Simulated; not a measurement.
**C₂H₈AlN: single-point calculation**

C₂H₈AlN, computed with RKS PBE0-D4/def2-TZVPP.

The geometry is a transition state. The reaction was set up to form C2–H5 and to break Al1–C2 and N4–H5 (atoms counted from 1 in the order of the input); sticks are drawn by distance alone. The geometry comes from this level: PBE0-D4/def2-TZVP.

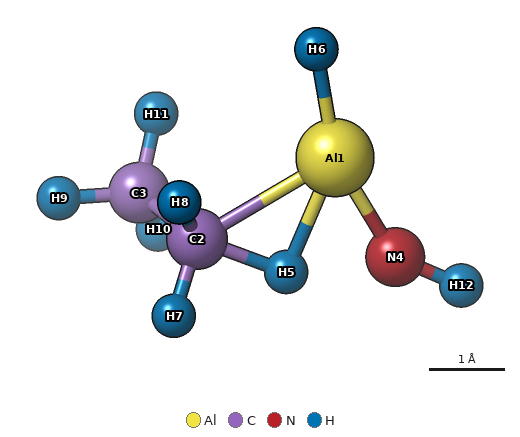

**Figure 1.** The structure (ball-and-stick view, seen at a tilt; atoms are numbered from 1 in the order of the input). Sticks mark near contacts. Bond lengths as drawn: Al–C 2.16 Å, Al–H 1.58 to 1.75 Å, Al–N 1.69 Å, C–C 1.52 Å, C–H 1.09 to 1.32 Å and H–N 1.01 Å.

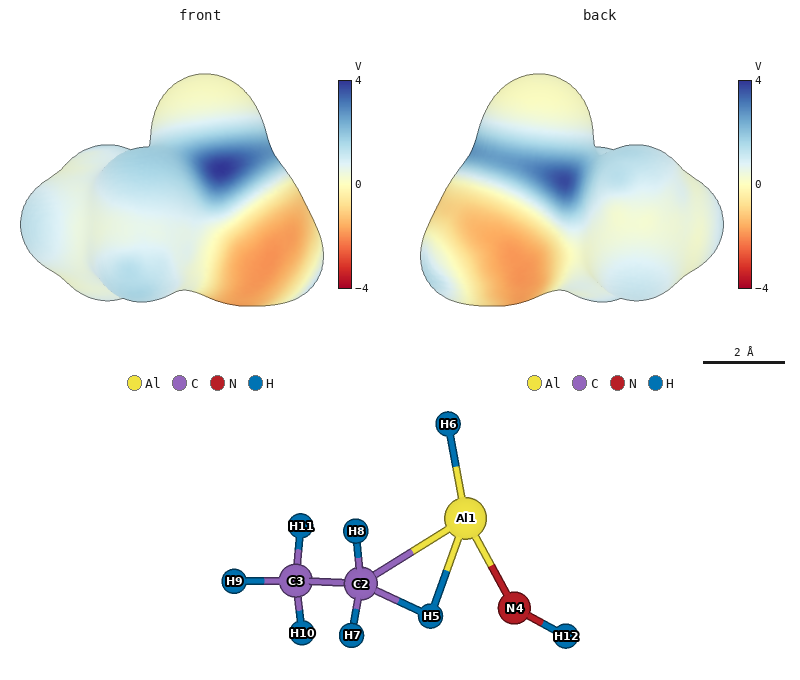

**Figure 2.** The electrostatic potential painted on the density surface at 0.004 e/bohr³, seen face on and from behind; the colour scale runs from red (negative) to blue (positive). The bare structure is drawn below in the same view.

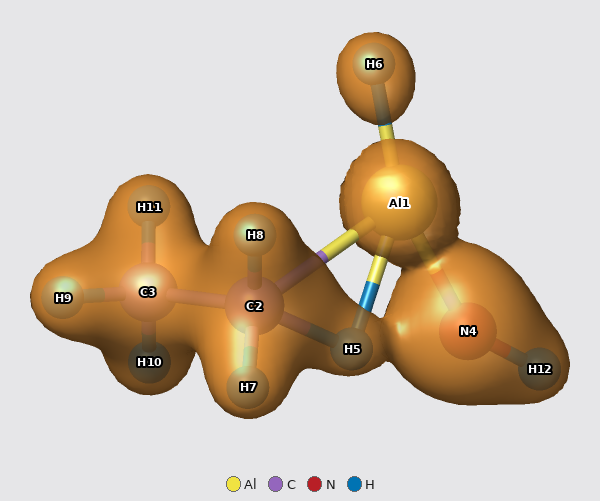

**Figure 3.** Isosurface of the total electron density at 0.6 e/Å³ (orange), seen face on. At this value the surface falls into two separate pieces. It is pinched off along the C–Al (2.16 Å) contacts. On the grid the lowest density along these lines, outside the cores, is 1.6 e/Å³ (C–C, 1.52 Å), 0.84 e/Å³ (Al–N, 1.69 Å), 0.35 e/Å³ (C–Al, 2.16 Å) and 2.3 e/Å³ (N–H, 1.01 Å).

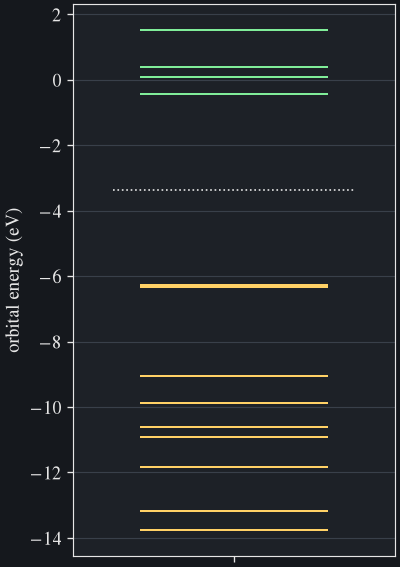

**Figure 4.** Orbital energies near the frontier; the dotted line parts filled from empty levels, and levels within 0.02 eV of each other stand side by side. Highest filled −6.27 eV, lowest empty −0.45 eV, 5.82 eV apart.

The input and output of the run follow.

## Input file
```yaml
crystal:
  periodic: [false, false, false]
  atoms:
    - {symbol: Al, position_ang: [-1.280156, -0.711626, 0.627485]}
    - {symbol: C, position_ang: [0.137826, 0.785960, -0.022636]}
    - {symbol: C, position_ang: [1.526011, 0.164651, 0.085952]}
    - {symbol: N, position_ang: [-1.770970, -0.896947, -0.974409]}
    - {symbol: H, position_ang: [-0.701433, 0.121063, -0.793559]}
    - {symbol: H, position_ang: [-1.174590, -0.955118, 2.185043]}
    - {symbol: H, position_ang: [0.124853, 1.605165, -0.748237]}
    - {symbol: H, position_ang: [-0.151974, 1.291476, 0.915363]}
    - {symbol: H, position_ang: [2.297757, 0.906985, 0.304338]}
    - {symbol: H, position_ang: [1.791363, -0.334687, -0.848209]}
    - {symbol: H, position_ang: [1.580648, -0.590693, 0.877725]}
    - {symbol: H, position_ang: [-2.379435, -1.386128, -1.608955]}
basis:
  gaussian: {orbitals: def2-TZVPP}
hamiltonian: {xc: pbe0, dispersion: d4}
output: {orbitals: {seedname: orbitals}}
```

Launch command:
```bash
dft run in.yaml --threads 4 --pin off --events-out ev --progress --plain --max-ram 9574MiB
```

## Output
```
Functional definition: PBE0
  name "PBE0"
  cite "Adamo & Barone, J. Chem. Phys. 110, 6158 (1999) doi:10.1063/1.478522"
  cite "Perdew, Burke & Ernzerhof, Phys. Rev. Lett. 77, 3865 (1996) doi:10.1103/PhysRevLett.77.3865"
  parent pbe
  parameter a = 0.25
  parameter kappa = 0.804
  parameter beta = 0.06672455060314922
  exchange = (1 - a)*pbe_x(kappa = kappa, mu = beta*pi^2/3) + a*exact_x
  correlation = pbe_c(beta = beta)
1287 factors; their error is unknown
mean field evaluation 1: about -10267.7186 eV, gradient 8.6e1 eV
mean field evaluation 2: about -10204.3319 eV, gradient 1.5e2 eV
mean field evaluation 4: about -10282.9640 eV, gradient 1.4e1 eV
mean field evaluation 8: about -10283.4541 eV, gradient 3.4e-1 eV
mean field evaluation 16: about -10283.4565 eV, gradient 2.3e-4 eV
mean field -10283.45649889 eV, -377.9100559569 hartree, gradient 2.3e-5 eV, S^2 0.000000; 0 other end points of the search recorded, 0 dependent functions left out
reference -10283.45653386 eV, -377.9100572423 hartree; 20, 20 occupied and 227, 227 virtual orbitals, 1287 factors
Total energy: -10283.63291739 eV, -377.9165392173 hartree
```

## Key numbers

| quantity | value |
| --- | --- |
| outcome | converged |
| total energy | −10283.6329 eV |
| mean-field energy | −10283.4565 eV |
| dispersion energy | −0.1764 eV |
| SCF solution under orbital rotations | stable |
| HOMO | −6.27 eV |
| LUMO | −0.45 eV |
| hardware | 4 threads of Arm Neoverse V2, 23 GiB of memory available, shared host |
| wall time | 2.6 s (CPU time 9.2 s) |
| peak memory | 0.52 GiB |
